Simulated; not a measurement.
TiPt

The calculation's input:

```
crystal:
  lattice:
    - [3.192, 0.0, 0.0]
    - [0.0, 3.192, 0.0]
    - [0.0, 0.0, 3.192]
  atoms:
    - { symbol: Ti, position: [0.5, 0.5, 0.5] }
    - { symbol: Pt, position: [0.0, 0.0, 0.0] }
kpoints:
  mp_grid:
    grid: [5, 5, 5]
hamiltonian:
  xc: pbe
  dispersion: d4
scf:
  occupations:
    method: methfessel_paxton
    width: 0.1
relax:
  f_tol: 0.03
output:
  write_density: true
  write_potential: true
  volumetric_format: npy
  elf: true
  bader: true
```

Launched as:

```sh
python tipt_relax.py
```

Below, planes, directions and counts refer to the conventional cell (a = 3.19 Å, b = 3.19 Å, c = 3.19 Å, α = 90.00°, β = 90.00°, γ = 90.00°).

The fields are those of the relaxed geometry.

Space group Pm-3m; computed without spin polarisation.

Theory: DFT PBE, plane waves, PAW.

Question: What will maps of the valence pseudo-density and electron localisation function show?

Answer: Ti–Pt (2.76 Å): ρ is about 0.31 e/Å³ halfway, with its minimum of 0.28 e/Å³ about 1.2 Å from Ti; the ELF is about 0.35 at the midpoint.

Question: Metal or insulator at this level of theory?

Answer: It is metallic or semimetallic at this level of theory: no gap opens.

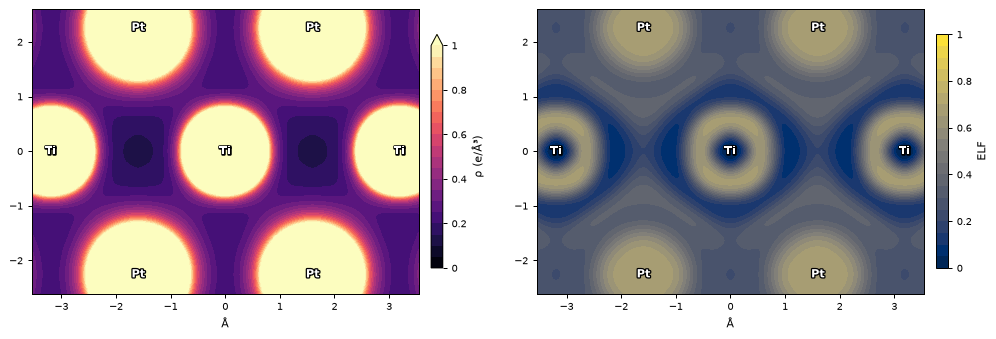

Computed valence pseudo-density and electron localisation function on the (011) plane of the conventional cell, in this order. 

Run time: the run behind this (2 atoms in its input) took 8.1 s on one thread of Intel Xeon 6975P-C (Granite Rapids). The host was shared, so the time is rough. The program was a development build.
